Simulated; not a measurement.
# YIn₅Rh: crystal structure

YIn₅Rh, tetragonal, space group P4/mmm (No. 123), with a = 4.614 Å and c = 7.402 Å. Cell and atoms were relaxed with PBE with D3(BJ) dispersion.

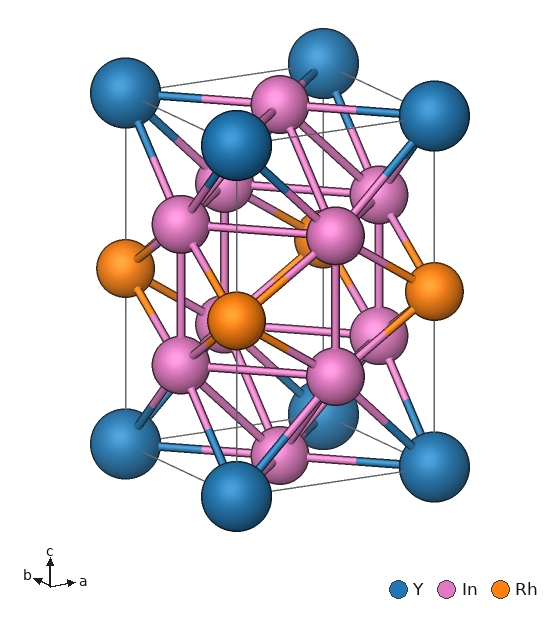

An atom on a face belongs half to this cell, one on an edge a quarter and one at a corner an eighth, since the neighbouring cells share it. That gives:

| element | place | drawn | share of each | atoms |
| --- | --- | --- | --- | --- |
| Y | at a corner | 8 | 1/8 | 1 |
| In | on a face | 10 | 1/2 | 5 |
| Rh | on an edge | 4 | 1/4 | 1 |

So the cell holds 1 Y, 5 In and 1 Rh, which is one formula unit of YIn₅Rh.

Its volume is 157.57 Å³ and the atoms in it weigh 765.90 u, so the density is 765.90 × 1.6605 / 157.57 = 8.07 g/cm³.

Measured cost: 13 s on 8 threads of Arm Neoverse V1, shared host (cell relaxation, PBE+D3(BJ), YIn5Rh, 7 atoms, k-mesh 6×6×4, cutoff 420 eV).
